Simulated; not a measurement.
# Atoms in Li₄MoO₅

Li₄MoO₅, tetragonal, space group I4 (No. 79); a = 6.476 Å and c = 4.192 Å. This is the relaxed structure, by PBEsol.

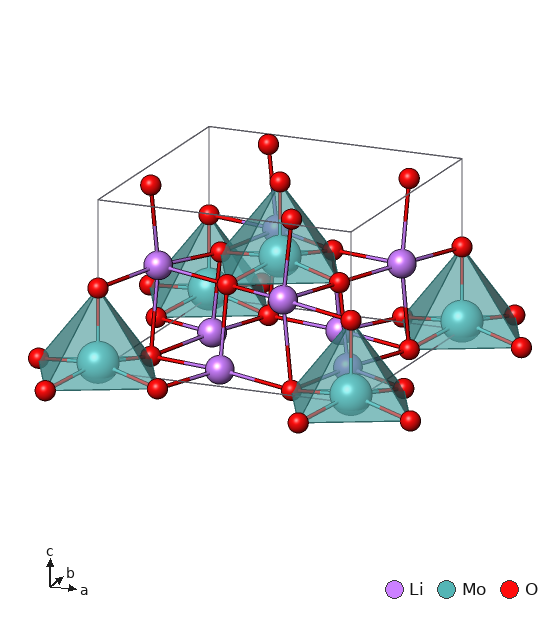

The Mo atoms sit inside the shaded polyhedra. The frame is the conventional cell. Atoms beyond the cell are drawn where they complete the neighbours of those inside.

Around each Li lie six O, at the corners of a distorted octahedron, 1.96–2.21 Å away. Around each Mo lie five O, at the corners of a square pyramid, 1.82–1.88 Å away. The LiO₆ octahedra share edges and corners with one another. No two MoO₅ square pyramids have an atom in common. Taken together, the bonds run through the whole crystal in three dimensions.

The conventional cell holds 2 formula units in 175.8 Å³, which makes a density of 3.85 g/cm³. The run says nothing on whether this crystal structure is the stable one.

The run (cell relaxation, PBEsol, Li4MoO5, 10 atoms, k-mesh 8×8×8, cutoff 420 eV) took 2.3 min on 1 thread of Arm Neoverse V2, shared host.
